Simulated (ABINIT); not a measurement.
# W: Eliashberg function

Tungsten (W), cubic, space group Im3̄m (No. 229); a = 3.184 Å. Computed with PBE in ABINIT: phonons by linear response on 4 × 4 × 4 wavevectors, at the computed lattice constants.

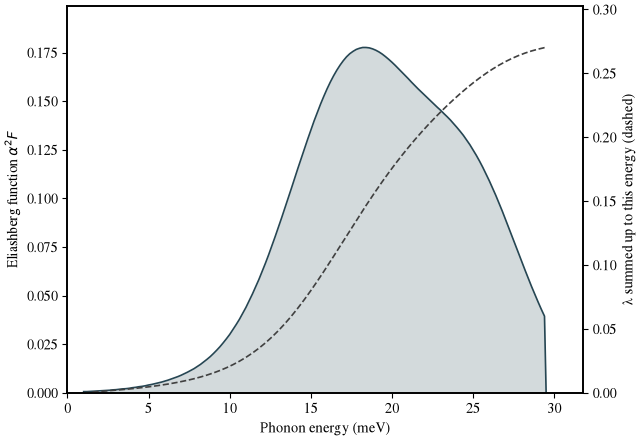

α²F counts the phonons at each energy, weighted by how strongly they scatter electrons at the Fermi level; λ is twice the integral of α²F(ω)/ω. The dashed line ends at λ = 0.26. Phonons under 17.8 meV supply half of it. The logarithmic mean of the phonon energies, weighted by the coupling, is 16.7 meV.

Spin–orbit coupling is left out; with W in the crystal it can change these values noticeably.

Measured cost of this study's runs, whether or not they are used above (ABINIT, PBE, W, 1 atom, cutoff 31 Ha), all on 4 MPI ranks of Intel Xeon Platinum 8375C at 2.90GHz (Ice Lake), shared host:

| run | k-mesh | q-mesh | wall time |
| --- | --- | --- | --- |
| single point | 12×12×12 | – | 8.8 s |
| phonons by linear response | 12×12×12 | 4×4×4 | 23 min |
| electron-phonon coupling | 24×24×24 | 4×4×4 | 83 s |

Each time is that of one step. Some steps read the files of earlier runs, which need not all be listed here.
